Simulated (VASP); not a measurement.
# Density of states of Bi₂Pd

Froodite (Bi₂Pd) (space group C2/m, No. 12), a = 12.745 Å, b = 4.241 Å, c = 5.654 Å and β = 103.4°. Calculated in VASP with the PBEsol functional (10 × 7 × 10 k-points). Zero is the Fermi level.

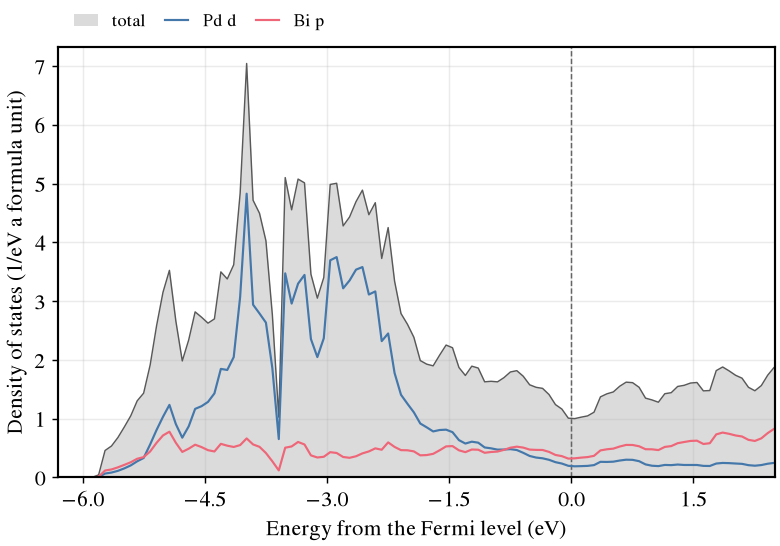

The density of states at the Fermi level is 0.96 per eV and formula unit. The filled states reach without a break from zero down to about −5.8 eV and hold 16 electrons a formula unit; taken together they are mostly Pd d (about 55 %), then Bi p (15 %). Of the uppermost eV alone Pd d makes up only about 25 %. The run's other 24 electrons a formula unit lie deeper. Shares are parts of the total, and like the curves by orbital they count only what lies inside spheres round the atoms. Spin–orbit coupling is left out; with Bi in the crystal it would split and shift some of these bands. Bi₂Pd is reported in other crystal structures too.

Measured cost: 2.1 min on 4 MPI ranks of Intel Xeon 6975P-C (Granite Rapids), shared host (VASP, SCF and DOS, PBEsol, Bi2Pd, 6 atoms, k-mesh 10×7×10, cutoff 400 eV).
